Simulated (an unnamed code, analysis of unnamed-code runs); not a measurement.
## KPF6 (R-3): V_K, q = −1

One charge state (−1) of a vacancy in KPF6 (R-3), run in a cell of 64 host atoms with 1 K taken out.

Main program and level: unnamed code; plane-wave PAW DFT, PBEsol; relaxation and single points of a defect supercell at fixed charge in a uniform background.

**1. Starting point**

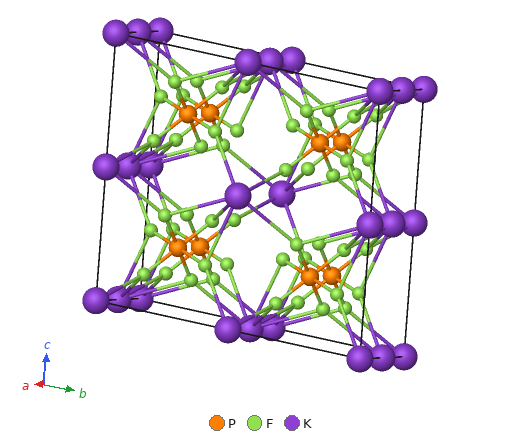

The starting structure, seen slightly off an axis (phosphorus orange, fluorine green, potassium purple). Some periodic images of atoms are drawn too.

The cell holds 63 atoms: 8 P, 48 F and 7 K. Cell: a = 9.659 Å, b = 9.659 Å, c = 9.659 Å, α = 98.2°, β = 98.2°, γ = 98.2°. It derives from KPF6 (space group R-3). Nearest the centre at fractional (0.250, 0.250, 0.250): F4 at 2.90 Å, F6 at 2.90 Å, F5 at 2.90 Å, F2 at 2.90 Å, F7 at 2.90 Å, F3 at 2.90 Å, F11 at 2.91 Å, F18 at 2.91 Å. The cell carries charge −1.

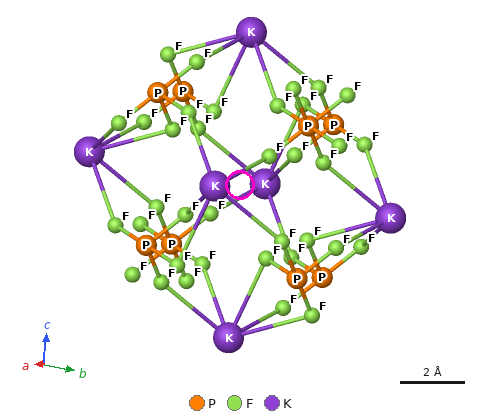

The atoms within 5 Å of the centre. A ring marks the centre wherever it is empty.

The host's dielectric constants go in as inputs: (1.89, 1.89, 1.92) for the electrons alone, (7.50, 7.50, 5.15) with the ions, from a response run on this crystal (DFPT, PBEsol) at that run's own cell.

The cell's shortest repeat is 9.7 Å.

**2. Geometry, PBEsol**

Each atom starts 0.05 Å or so off its site in a random direction: a symmetric start keeps its symmetry, and would miss off-centre moves and Jahn–Teller distortions. Forces are taken at the zone centre alone. The cell holds 1 electron more than the neutral one, with a uniform background that keeps it neutral on the whole.

Input file qm1.relax_smeared/input.yaml:

```yaml
crystal:
  lattice:
    - [7.29980808, 4.21454616, 4.71586217]
    - [-7.29980808, 4.21454616, 4.71586217]
    - [0.0, -8.42909232, 4.71586217]
  atoms:
    - { symbol: P, position: [0.0, 0.0, 0.0] }
    - { symbol: F, position: [0.12443207, 0.46241874, 0.11366522] }
    - { symbol: F, position: [0.11366522, 0.12443207, 0.46241874] }
    - { symbol: F, position: [0.03758126, 0.38633478, 0.37556793] }
    - { symbol: F, position: [0.38633478, 0.37556793, 0.03758126] }
    - { symbol: F, position: [0.37556793, 0.03758126, 0.38633478] }
    - { symbol: F, position: [0.46241874, 0.11366522, 0.12443207] }
    - { symbol: K, position: [0.25, 0.25, 0.75] }
    - { symbol: P, position: [0.0, 0.0, 0.5] }
    - { symbol: F, position: [0.12443207, 0.46241874, 0.61366522] }
    - { symbol: F, position: [0.11366522, 0.12443207, 0.96241874] }
    - { symbol: F, position: [0.03758126, 0.38633478, 0.87556793] }
    - { symbol: F, position: [0.38633478, 0.37556793, 0.53758126] }
    - { symbol: F, position: [0.37556793, 0.03758126, 0.88633478] }
    - { symbol: F, position: [0.46241874, 0.11366522, 0.62443207] }
    - { symbol: K, position: [0.25, 0.75, 0.25] }
    - { symbol: P, position: [0.0, 0.5, 0.0] }
    - { symbol: F, position: [0.12443207, 0.96241874, 0.11366522] }
    - { symbol: F, position: [0.11366522, 0.62443207, 0.46241874] }
    - { symbol: F, position: [0.03758126, 0.88633478, 0.37556793] }
    - { symbol: F, position: [0.38633478, 0.87556793, 0.03758126] }
    - { symbol: F, position: [0.37556793, 0.53758126, 0.38633478] }
    - { symbol: F, position: [0.46241874, 0.61366522, 0.12443207] }
    - { symbol: K, position: [0.25, 0.75, 0.75] }
    - { symbol: P, position: [0.0, 0.5, 0.5] }
    - { symbol: F, position: [0.12443207, 0.96241874, 0.61366522] }
    - { symbol: F, position: [0.11366522, 0.62443207, 0.96241874] }
    - { symbol: F, position: [0.03758126, 0.88633478, 0.87556793] }
    - { symbol: F, position: [0.38633478, 0.87556793, 0.53758126] }
    - { symbol: F, position: [0.37556793, 0.53758126, 0.88633478] }
    - { symbol: F, position: [0.46241874, 0.61366522, 0.62443207] }
    - { symbol: K, position: [0.75, 0.25, 0.25] }
    - { symbol: P, position: [0.5, 0.0, 0.0] }
    - { symbol: F, position: [0.62443207, 0.46241874, 0.11366522] }
    - { symbol: F, position: [0.61366522, 0.12443207, 0.46241874] }
    - { symbol: F, position: [0.53758126, 0.38633478, 0.37556793] }
    - { symbol: F, position: [0.88633478, 0.37556793, 0.03758126] }
    - { symbol: F, position: [0.87556793, 0.03758126, 0.38633478] }
    - { symbol: F, position: [0.96241874, 0.11366522, 0.12443207] }
    - { symbol: K, position: [0.75, 0.25, 0.75] }
    - { symbol: P, position: [0.5, 0.0, 0.5] }
    - { symbol: F, position: [0.62443207, 0.46241874, 0.61366522] }
    - { symbol: F, position: [0.61366522, 0.12443207, 0.96241874] }
    - { symbol: F, position: [0.53758126, 0.38633478, 0.87556793] }
    - { symbol: F, position: [0.88633478, 0.37556793, 0.53758126] }
    - { symbol: F, position: [0.87556793, 0.03758126, 0.88633478] }
    - { symbol: F, position: [0.96241874, 0.11366522, 0.62443207] }
    - { symbol: K, position: [0.75, 0.75, 0.25] }
    - { symbol: P, position: [0.5, 0.5, 0.0] }
    - { symbol: F, position: [0.62443207, 0.96241874, 0.11366522] }
    - { symbol: F, position: [0.61366522, 0.62443207, 0.46241874] }
    - { symbol: F, position: [0.53758126, 0.88633478, 0.37556793] }
    - { symbol: F, position: [0.88633478, 0.87556793, 0.03758126] }
    - { symbol: F, position: [0.87556793, 0.53758126, 0.38633478] }
    - { symbol: F, position: [0.96241874, 0.61366522, 0.12443207] }
    - { symbol: K, position: [0.75, 0.75, 0.75] }
    - { symbol: P, position: [0.5, 0.5, 0.5] }
    - { symbol: F, position: [0.62443207, 0.96241874, 0.61366522] }
    - { symbol: F, position: [0.61366522, 0.62443207, 0.96241874] }
    - { symbol: F, position: [0.53758126, 0.88633478, 0.87556793] }
    - { symbol: F, position: [0.88633478, 0.87556793, 0.53758126] }
    - { symbol: F, position: [0.87556793, 0.53758126, 0.88633478] }
    - { symbol: F, position: [0.96241874, 0.61366522, 0.62443207] }
  host:
    repeats: [2, 2, 2]
    atoms:
      - { symbol: K, position: [0.5, 0.5, 0.5] }
      - { symbol: P, position: [0.0, 0.0, 0.0] }
      # ... 6 more atoms of the perfect host
total_charge: -1
basis:
  ecutwfc: 420
  xc_grid: 2
hamiltonian:
  xc: pbesol
  pseudopotentials: { kind: paw, paw: { folder: soft_1 }, xc_functional: pbe }
kpoints:
  mp_grid: { grid: [1, 1, 1] }
scf:
  occupations: { method: fermi_dirac, width: 0.01 }
  max_iter: 80
output:
  forces: true
  charged_corrections:
    epsilon: [1.89, 1.89, 1.92]
    static_epsilon: [7.5, 7.5, 5.15]
    defect_position: [0.25, 0.25, 0.25]
relax:
  f_tol: 0.01
  max_steps: 80
  random_displacement: { amplitude: 0.05, seed: 7718 }
checkpoint:
  write: "../qm1.relax_smeared.run"
  compress: false
  write_wavefunctions: true
  write_every: 100000
```

On the command line:

```
$ dft run input.yaml --threads 4 --pin off --max-ram 7536MiB --backend cpu --events-out ev --progress --plain --runs-dir out
```

Numbers of over 12 decimals in the logs are rounded to 6 here.

The log of the run:

```text
[... repeated set-up lines and file paths are left out, and long positions are rounded to six places ...]
Engine: dft, aarch64-unknown-linux-gnu
Pseudopotentials: kind: paw
Pseudopotential: P, paw, valence charge 5, recommended cutoff 420 eV (normal), soft_1/P.paw
Pseudopotential: F, paw, valence charge 7, recommended cutoff 420 eV (normal), soft_1/F.paw
Pseudopotential: K, paw, valence charge 9, recommended cutoff 420 eV (normal), soft_1/K.paw
Functional definition: PBEsol
  exchange = pbesol_x
  correlation = pbesol_c
Crystal: 63 atoms, lattice volume = 870.512 Å³
Basis set: ecut = 420 eV, 16965 PW (Γ), exchange–correlation on 144×144×144 points (8 copies of the dense FFT grid, shifted against one another)
Bands: 283, of which v1, the nominal top of the filled ones, is band 220 counted from 1 (219 counted from 0)
Symmetry: 1 space group operations
k-points: 1
Non-local potential: P, projectors of the file, l = 0: 2, l = 1: 2, l = 2: 1
Non-local potential: F, projectors of the file, l = 0: 2, l = 1: 2, l = 2: 1
Non-local potential: K, projectors of the file, l = 0: 3, l = 1: 2, l = 2: 2
PAW form: soft (Blöchl's): semilocal exchange-correlation on the pseudo side does not see the compensation charge
PAW frozen core: P, regenerated for the run's functional, and the local potential with it (the file was generated under x = pbe(κ = 0.804, μ = 0.219515), c = pbe(β = 0.066725))
PAW frozen core: F, regenerated for the run's functional, and the local potential with it (the file was generated under x = pbe(κ = 0.804, μ = 0.219515), c = pbe(β = 0.066725))
PAW frozen core: K, regenerated for the run's functional, and the local potential with it (the file was generated under x = pbe(κ = 0.804, μ = 0.219515), c = pbe(β = 0.066725))
PAW one-centre angular grid: P, 110 points (default); XC on 64 Gauss nodes
PAW one-centre angular grid: F, 110 points (default); XC on 64 Gauss nodes
PAW one-centre angular grid: K, 110 points (default); XC on 64 Gauss nodes
Initial density: superposition of atomic densities (chi_scale 0.1, normalization cell, long waves kept (reshape's long-wave potential 0.57 eV rms))
Initial wavefunctions: pseudopotential atomic-orbital guess
Functional: x = pbesol(κ = 0.804, μ = 0.123457), c = pbesol(β = 0.046)
SCF iter   1: F=—  HF=-55018.230037 eV  |F-HF|=—  |Δ(HF+E_count)|=         —  Δρ=6.88e-2  dr2=5.67e1  ethr=3.10e-3  ⟨swp⟩=10.0  Hψ=1630  notcnv=0  defer=2
preconditioner: auto → Resta (q_TF=auto, 2.435 Å⁻¹)  ε∞=3.5  [insulator: Δε(μ)=4.948 eV  Ē_g=16.519 eV  σ=0.010 eV  W_gap=1.00  n_scr=212 (ndim 8)  ℏωp=26.0 eV  f_vac=0.102  D(μ)=0.00/eV (n_scr^D=0)  ε∞_Penn≈3.5]
SCF iter   2: F=—  HF=-55000.023387 eV  |F-HF|=—  |Δ(HF+E_count)|=    1.82e1  Δρ=3.45e-2  dr2=1.58e1  ethr=3.10e-3  ⟨swp⟩=4.0  Hψ=557  notcnv=0  defer=59
SCF iter   3: F=—  HF=-54992.831824 eV  |F-HF|=—  |Δ(HF+E_count)|=    7.19e0  Δρ=8.83e-3  dr2=1.14e0  ethr=3.10e-3  ⟨swp⟩=5.0  Hψ=797  notcnv=0  defer=55
SCF iter   4: F=—  HF=-54992.520424 eV  |F-HF|=—  |Δ(HF+E_count)|=   3.11e-1  Δρ=8.90e-3  dr2=3.97e-1  ethr=2.59e-4  ⟨swp⟩=5.0  Hψ=451  notcnv=0  defer=55
SCF iter   5: F=—  HF=-54992.407752 eV  |F-HF|=—  |Δ(HF+E_count)|=   1.13e-1  Δρ=1.69e-3  dr2=1.73e-2  ethr=9.01e-5  ⟨swp⟩=4.0  Hψ=541  notcnv=0  defer=55
SCF iter   6: F=—  HF=-54992.418077 eV  |F-HF|=—  |Δ(HF+E_count)|=   1.03e-2  Δρ=6.92e-4  dr2=2.85e-3  ethr=3.93e-6  ⟨swp⟩=3.0  Hψ=530  notcnv=0  defer=55
SCF iter   7: F=—  HF=-54992.418566 eV  |F-HF|=—  |Δ(HF+E_count)|=   4.89e-4  Δρ=2.55e-4  dr2=5.11e-4  ethr=6.48e-7  ⟨swp⟩=3.0  Hψ=442  notcnv=0  defer=55
SCF iter   8: F=—  HF=-54992.420480 eV  |F-HF|=—  |Δ(HF+E_count)|=   1.91e-3  Δρ=7.00e-5  dr2=6.20e-5  ethr=1.16e-7  ⟨swp⟩=3.0  Hψ=425  notcnv=0  defer=55
SCF iter   9: F=—  HF=-54992.420498 eV  |F-HF|=—  |Δ(HF+E_count)|=   1.87e-5  Δρ=5.27e-5  dr2=1.71e-5  ethr=1.41e-8  ⟨swp⟩=3.0  Hψ=436  notcnv=0  defer=55
SCF iter  10: F=-54992.420489 eV  HF=-54992.420492 eV  |F-HF|=2.49e-6  |Δ(HF+E_count)|=   6.80e-6  Δρ=1.52e-5  dr2=2.24e-6  ethr=5.68e-10  ⟨swp⟩=5.0  Hψ=1123  notcnv=0
SCF 1 converged in 10 iterations: F = -54992.420489 eV  dr2 = 2.24e-6
  greatest PAW one-centre occupation: 0.986 electrons in one spin orbital (limit 2), on the K atom at site 39 (counted from 0), in its partial waves of l = 0
relax step   1: F+E_penalty+E_count = -54992.42048912 eV  Δ(F+E_penalty+E_count) = +0.000e0 eV  max|allowed force component| = 3.860e0 eV/Å  Δτ_max = 0.0000 Å  (10 SCF iters, dr2 threshold 2.50e-6 eV, accepted)
[... the SCF cycles and remarks between the steps are left out from here to the last step ...]
relax step   2: F+E_penalty+E_count = -54993.30142978 eV  Δ(F+E_penalty+E_count) = -8.809e-1 eV  max|allowed force component| = 2.683e0 eV/Å  Δτ_max = 0.1942 Å  (7 SCF iters, dr2 threshold 1.00e-4 eV, accepted)
relax step   3: F+E_penalty+E_count = -54994.18060194 eV  Δ(F+E_penalty+E_count) = -8.792e-1 eV  max|allowed force component| = 3.508e-1 eV/Å  Δτ_max = 0.1706 Å  (7 SCF iters, dr2 threshold 1.00e-4 eV, accepted)
relax step   4: F+E_penalty+E_count = -54994.18806234 eV  Δ(F+E_penalty+E_count) = -7.460e-3 eV  max|allowed force component| = 2.207e-1 eV/Å  Δτ_max = 0.2000 Å  (7 SCF iters, dr2 threshold 7.69e-6 eV, accepted)
relax step   5: F+E_penalty+E_count = -54994.21147663 eV  Δ(F+E_penalty+E_count) = -2.341e-2 eV  max|allowed force component| = 1.458e-2 eV/Å  Δτ_max = 0.0759 Å  (7 SCF iters, dr2 threshold 3.04e-6 eV, accepted)
relax step   6: F+E_penalty+E_count = -54994.21625253 eV  Δ(F+E_penalty+E_count) = -4.776e-3 eV  max|allowed force component| = 4.468e-2 eV/Å  Δτ_max = 0.0564 Å  (8 SCF iters, accepted)
relax step   7: F+E_penalty+E_count = -54994.21660781 eV  Δ(F+E_penalty+E_count) = -3.553e-4 eV  max|allowed force component| = 4.216e-2 eV/Å  Δτ_max = 0.0151 Å  (7 SCF iters, dr2 threshold 1.25e-7 eV, accepted)
relax step   8: F+E_penalty+E_count = -54994.21696188 eV  Δ(F+E_penalty+E_count) = -3.541e-4 eV  max|allowed force component| = 1.446e-3 eV/Å  Δτ_max = 0.0107 Å  (5 SCF iters, dr2 threshold 1.58e-6 eV, accepted)
iter 1 solved again at ethr=1.37e-10 eV; its pass at ethr=3.10e-3 eV (dr2=6.04e-7 eV) is discarded
SCF iter   1: F=—  HF=-54994.217026 eV  |F-HF|=—  |Δ(HF+E_count)|=         —  Δρ=1.03e-5  dr2=6.04e-7  ethr=1.37e-10  ⟨swp⟩=1.0  Hψ=786  notcnv=0  defer=55
SCF iter   2: F=—  HF=-54994.216962 eV  |F-HF|=—  |Δ(HF+E_count)|=   6.42e-5  Δρ=5.82e-6  dr2=2.66e-7  ethr=1.37e-10  ⟨swp⟩=2.0  Hψ=370  notcnv=0  defer=55
SCF iter   3: F=-54994.216962 eV  HF=-54994.216962 eV  |F-HF|=3.12e-8  |Δ(HF+E_count)|=   1.95e-7  Δρ=2.98e-6  dr2=5.15e-8  ethr=2.27e-11  ⟨swp⟩=3.0  Hψ=963  notcnv=0
SCF 9 converged in 3 iterations: F = -54994.216962 eV  dr2 = 5.15e-8
relax step   9: F+E_penalty+E_count = -54994.21696196 eV  Δ(F+E_penalty+E_count) = -8.559e-8 eV  max|allowed force component| = 1.210e-3 eV/Å  Δτ_max = 0.0000 Å  (3 SCF iters, accepted)
NSCF: frozen V_eff on 1 k-points
the band table was solved once a step of the walk had ended and its energy, with any forces and stress, was formed, with the checks that follow a solve (1221 applications of the Hamiltonian). They found nothing against the state; [...]
SCF converged after 3 iterations
Free energy (F): -54994.216962 eV
Harris-Foulkes:  -54994.216962 eV  (|F-HF|=3.12e-8)
Internal energy: -54994.216962 eV  (E = F + TS)
E sigma→0 (E₀):  -54994.216962 eV
Fermi energy:    3.806733 eV
--- Per-component energies (eV) ---
  E_band       = -3542.406621
  E_kinetic    = 11938.823348
  E_local      = -39221.407938  (includes V_loc(G=0)·N_el)
  E_nonlocal   = 4510.621177
  E_hartree    = 14682.119385
  E_xc         = -5184.014347
  E_vxc        = -6375.399600  (∫ρ·V_xc dr)
  E_paw        = -19187.831133  (= ΣΔE_a)
  E_vpaw       = -3759.315202  (= ΣTr[D̂ρ^β])
  E_aug_tail   = 0.034089  (compensation charges beyond the density's cutoff)
  E_ewald      = -22535.722756
  E_core_change = 3.161214  (= ΣΔE_core)
  E_smearing   = -0.000000  (= −TS)
  E_closure    = 0.000000  (closes the sum)
  E_deformation_potential = -10.408272  (in the stress; not in F)
  Σ components = -54994.216962   (vs F -54994.216962, Δ=0.00e0)
--- Forces (eV/Å), atoms counted from 1 ---
  atom   1  P     -0.00000116     0.00037257     0.00003450
  atom   2  F     -0.00033780    -0.00020370    -0.00007230
  atom   3  F      0.00010874    -0.00004192    -0.00032389
  atom   4  F     -0.00001778    -0.00013309     0.00015528
  atom   5  F     -0.00008317     0.00036955     0.00021275
  atom   6  F      0.00039228    -0.00020111     0.00018203
  atom   7  F      0.00008695    -0.00002762    -0.00005047
  [... 3 atoms left out ...]
  atom  11  F     -0.00015411     0.00022333     0.00028439
  [... 1 atom left out ...]
  atom  13  F     -0.00023010     0.00034686     0.00043802
  [... 4 atoms left out ...]
  atom  18  F     -0.00038693     0.00019687     0.00014721
  [... 3 atoms left out ...]
  atom  22  F     -0.00017434     0.00017556     0.00007560
  [... 41 atoms left out ...]
  max |Σ_I F_I| component: 9.03e-5 eV/Å
--- Charged-cell corrections in eV (Makov–Payne, q = -1.000 e, ε = [7.500, 7.500, 5.150]) ---
  F (periodic)     = -54994.216962  (uncorrected; the corrections below are reported, never added to it)
  E_corr1          = +0.323393  (monopole, q²α_M/2ε̄L, of the cell on which ε is isotropic)
  F Makov-Payne    = -54993.893569  (F + E_corr1; no measured alignment; for a localised charge, not one spread in a band: unchecked)
  no potential alignment in this run, which stands beside a crystal: run the host's input off dft write-host-input, and read the two finished runs by dft place-levels (neither reads a slab, a wire or a sheet, whose cell leaves a vacuum)
--- Band table (eV) ---
  k-point 0: bands = ["-25.5790", "-25.5754", "-25.5753", "-25.5552", [... 275 left out ...] "12.9188", "12.9195", "13.0137", "13.4768"]
--- Relaxed structure (9 steps of the walk, 9 accepted, 0 SCFs on fresh bases) ---
  F+E_penalty+E_count = -54994.21696196 eV   max|allowed force component| = 1.210e-3 eV/Å
  atoms:
    - { symbol: P, position: [-0.005044, -0.005085, -0.004309] }
    - { symbol: F, position: [0.121384, 0.466844, 0.114332] }
    - { symbol: F, position: [0.113558, 0.121492, 0.467670] }
    - { symbol: F, position: [0.032455, 0.386099, 0.378903] }
    - { symbol: F, position: [0.385954, 0.378397, 0.033347] }
    - { symbol: F, position: [0.378183, 0.032749, 0.386468] }
    - { symbol: F, position: [0.466862, 0.113791, 0.121872] }
    [... 3 atoms left out ...]
    - { symbol: F, position: [0.107924, 0.115052, 0.954603] }
    [... 1 atom left out ...]
    - { symbol: F, position: [0.391242, 0.384285, 0.546110] }
    [... 4 atoms left out ...]
    - { symbol: F, position: [0.115120, 0.953744, 0.108596] }
    [... 3 atoms left out ...]
    - { symbol: F, position: [0.383989, 0.545538, 0.392063] }
    [... 41 atoms left out ...]
```

It took 51 s on 4 threads of Arm Neoverse V1, shared host; peak memory 1.1 GiB; 3.1 min of CPU time.

The steps of the relaxation:

```tsv
step	energy less that of the first step (eV)	largest force component (eV/Å)
1	0.0000	3.8600
2	-0.8809	2.6835
3	-1.7601	0.3508
4	-1.7676	0.2207
5	-1.7910	0.0146
6	-1.7958	0.0447
7	-1.7961	0.0422
8	-1.7965	0.0014
9	-1.7965	0.0012
```

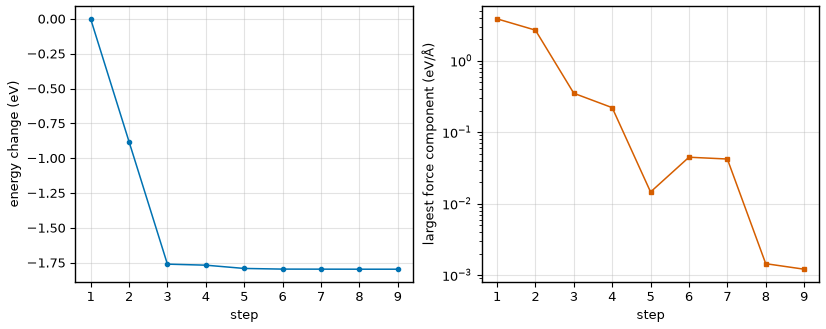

Energy and largest force along the relaxation.

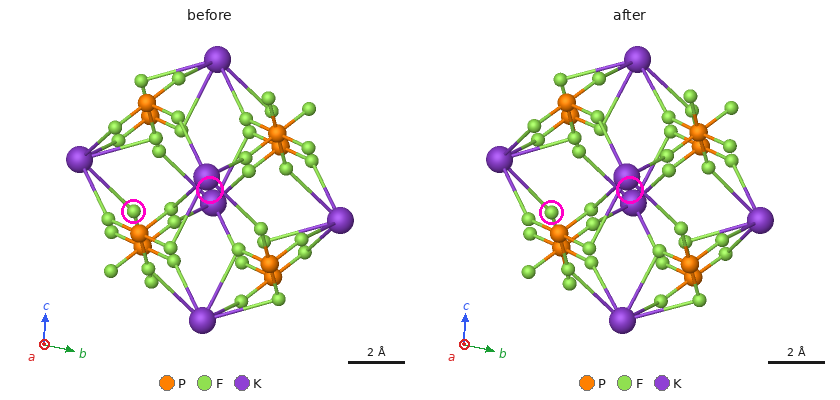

Before and after: the atoms that start within 5 Å of the centre. F18, which moves most, is ringed if it is among them. A ring with no atom in it marks the empty centre.

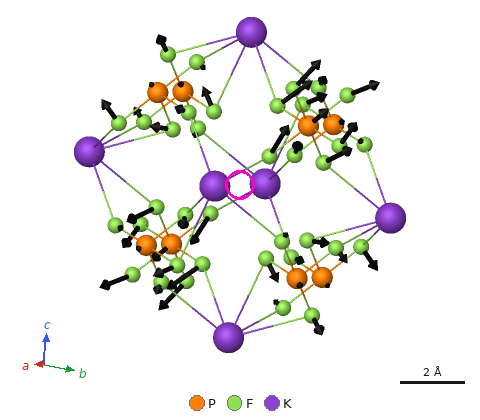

Displacements in the relaxation from the typed sites near the centre, exaggerated, the mean shift taken out; the longest in the cell stands for 0.11 Å. A ring marks the centre wherever it is empty.

The atoms that moved most (Å, from the sites as typed, ahead of the random displacement, the mean shift of all atoms taken out):

```tsv
atom	dx	dy	dz	length
F18	-0.004	-0.028	-0.108	0.111
F11	0.028	0.008	-0.107	0.111
F39	-0.019	0.017	-0.107	0.110
F13	-0.027	-0.009	0.105	0.109
F36	0.019	-0.018	0.105	0.109
F22	0.004	0.026	0.105	0.108
F28	0.014	-0.024	-0.099	0.102
F53	-0.025	-0.001	-0.098	0.101
```

The largest force component ends at 0.0012 eV/Å, within the tolerance of 0.01 eV/Å. The energy fell by 1.80 eV, counted from the randomly displaced start.

The atoms nearest to the centre after the run:

```tsv
atom	distance (Å)
F5	2.949
F2	2.951
F7	2.951
F6	2.956
F4	2.960
F3	2.960
F36	3.004
F22	3.005
F11	3.006
F13	3.009
F39	3.010
F18	3.011
```

[end of part 1 of 2]

[Logs are printed without paths, hosts, clocks, repeated set-up lines and the standing remarks that a program may print on its own settings, such as how far it seeks lower states.]

[Hosts, paths, dates, database ids (printed as entryN), source tags and the programs' standing remarks are cut or masked in the printed files.]

[A defect's name tells the site on which it was built; relaxed atoms can leave that site.]

[For some hosts the program warned that the k-mesh of the response run may be too coarse for force constants and the static dielectric constant; such warnings are not shown here.]
